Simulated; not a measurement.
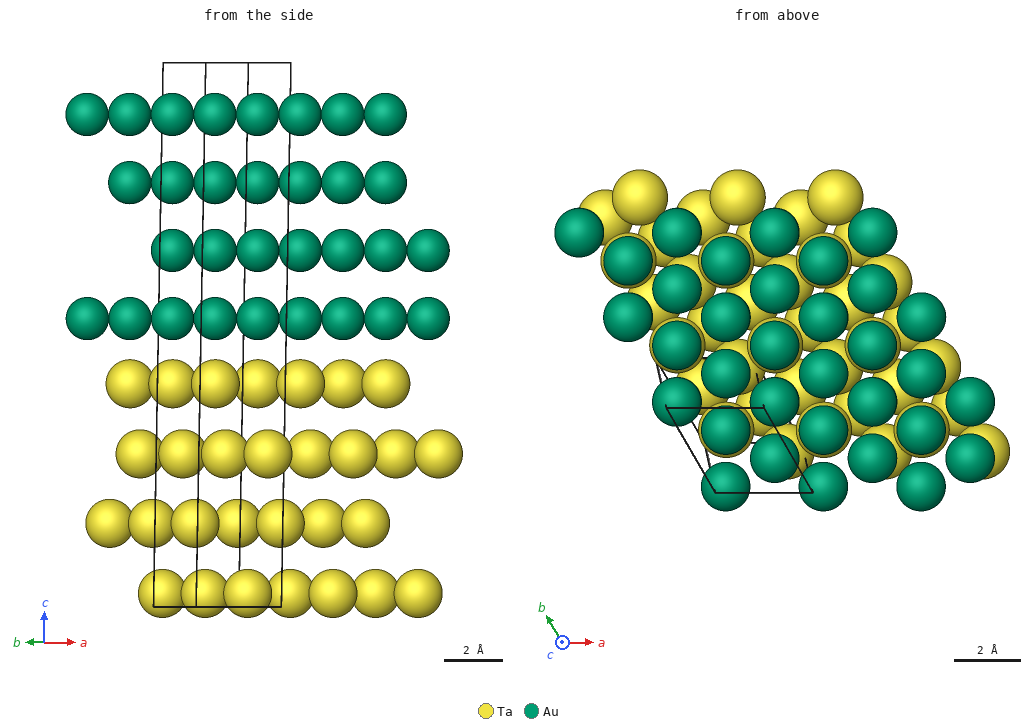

A spheres-only picture of a periodic stack of two materials, seen from the side and from above; the box is the simulation cell in a reduced setting, and 3×3 cells are drawn in the plane (a layer on the cell's face shows at both ends).

**What does the stack consist of?**

Ta (1 1 1) (Fm-3m, 4 atoms) and Au (1 1 1) (Fm-3m, 4 atoms).

**Give the in-plane cell and the period of the stack.**

The in-plane vectors are 2.99 and 2.99 Å long, those of Ta, to which Au is strained; the stack repeats after 19.1 Å.

The atoms and the stacking vector were relaxed with DFT PBE, scalar-relativistic, plane waves, PAW, the in-plane cell held. The two parents, named as they started, are listed structures, not always the stable forms, and thin layers can change their stacking on relaxation.

The PBE cell relaxation behind this (8 atoms in its input) took 6.5 min of wall time on one thread of Intel Xeon 6975P-C (Granite Rapids), with a peak memory of 0.93 GiB. The host was shared, and the program was a development build.
